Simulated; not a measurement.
System: Nd2Si3.

Input file:

```
crystal:
  lattice:
    - [4.0599931832, 0.0, 0.0]
    - [-2.0299965916, 3.5160572358, 0.0]
    - [0.0, 0.0, 8.252593]
  atoms:
    - { symbol: Nd, position: [0.0, 0.0, 0.753528], spin: 3.0 }
    - { symbol: Nd, position: [0.0, 0.0, 0.246472], spin: 3.0 }
    - { symbol: Si, position: [0.6666666667, 0.3333333333, 0.5] }
    - { symbol: Si, position: [0.6666666667, 0.3333333333, 0.0] }
    - { symbol: Si, position: [0.3333333333, 0.6666666667, 0.5] }
hamiltonian:
  xc: pbe
  pseudopotentials: { kind: paw }
magnetization:
  spin_polarized: true
kpoints:
  mp_grid: { grid: [8, 8, 4] }
scf:
  occupations: { method: gaussian, width: 0.05 }
output:
  forces: true
  stress: true
  eigenvalues: true
  write_density: true
  write_potential: true
  elf: true
  volumetric_format: npy
```

Launched as:

```sh
dft run input.yaml --threads 2 --pin off --max-ram 5632MiB --backend cpu --events-out ev --progress --plain --runs-dir out
```

Below, planes, directions and counts refer to the conventional cell (a = 4.06 Å, b = 4.06 Å, c = 8.25 Å, α = 90.00°, β = 90.00°, γ = 120.00°).

Space group P-6m2; a structure from a database of computed crystals, not necessarily the ambient phase; the SCF solution may not be the lowest one; no Hubbard U on the f states and no spin–orbit coupling; the program warned that an open shell was started evenly filled and another magnetic order may lie lower; spin-polarised.

Theory: Kohn-Sham DFT of a periodic cell, PBE, built-in PAW.

**What will maps of the valence pseudo-density, electron localisation function and spin density show?**

Si–Si (2.34 Å): ρ at the midpoint is about 0.49 e/Å³; the ELF peaks at about 0.80 between the atoms.
Nd–Si (3.10 Å): the density is about 0.19 e/Å³ at the midpoint; the ELF peaks at about 0.80 in the valence shell of Si, 1.0 Å from its nucleus, and drops to about 0.20 between the two atoms.
The spin density sits on Nd: +3.2 μB (×2) in one cell of 5 atoms: parallel moments (a ferromagnetic arrangement) in this solution. The cell of the calculation (5 atoms) carries 6.7 μB of net spin moment.

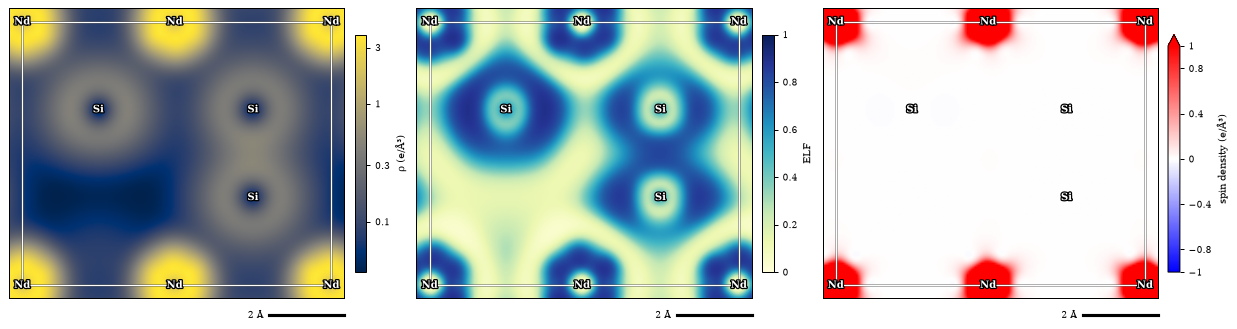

Computed valence pseudo-density, electron localisation function and spin density on the (110) plane of the conventional cell, in this order. 

Core electrons are frozen (PAW), and the valence fields are smoothed inside the atomic spheres.
